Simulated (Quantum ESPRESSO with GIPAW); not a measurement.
# Why O(1) and O(2) differ in the NMR of CH₂O₂

CH₂O₂ (space group Pna2₁, No. 33). The magnetic shielding tensors come from a GIPAW calculation (PBEsol, Quantum ESPRESSO), after the atoms had been relaxed in the given cell. The method adds up four parts: the currents of the core electrons, of the valence electrons as smooth waves, and two corrections for what these waves miss close to the nucleus, one diamagnetic and one paramagnetic.

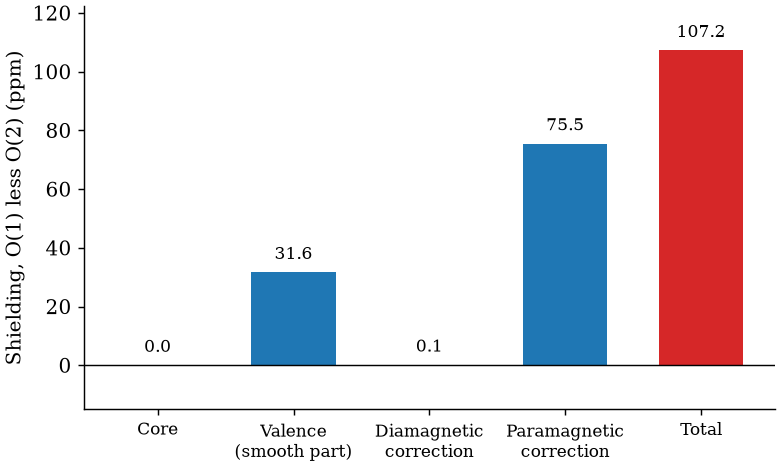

| site | neighbours | core | valence | diamagnetic corr. | paramagnetic corr. | shielding (ppm) |
| --- | --- | --- | --- | --- | --- | --- |
| O(2) | one C at 1.23 Å | 270.5 | −23.0 | 17.7 | −337.9 | −72.6 |
| O(1) | the oxygen of a hydroxyl group | 270.5 | 8.6 | 17.8 | −262.4 | 34.6 |

O(1) is shielded by 107.2 ppm more than O(2). Most of this, 75.5 ppm, comes from the paramagnetic correction. The core part is that of the free atom and so the same on both. The paramagnetic part depends on how easily the field mixes filled with empty states around the atom, which is where neighbours and bonds tell. The structure is taken as given: this run doesn't tell whether it is the form that the compound takes at room conditions.

Wall times in the study that this comes from, which may hold more runs than are used here (PBEsol, H2CO2, 20 atoms, k-mesh 2×5×3, cutoff 55 Ry), all on 4 MPI ranks of Arm Neoverse V2, shared host:

| program | run | wall time |
| --- | --- | --- |
| Quantum ESPRESSO's pw.x | SCF | 2.9 min |
| Quantum ESPRESSO's gipaw.x | NMR shieldings | 11 min |

Each time is that of one step. Some steps read the files of earlier runs, which need not all be listed here.

[This study's Quantum ESPRESSO runs used a patched development version (8.0dev).]
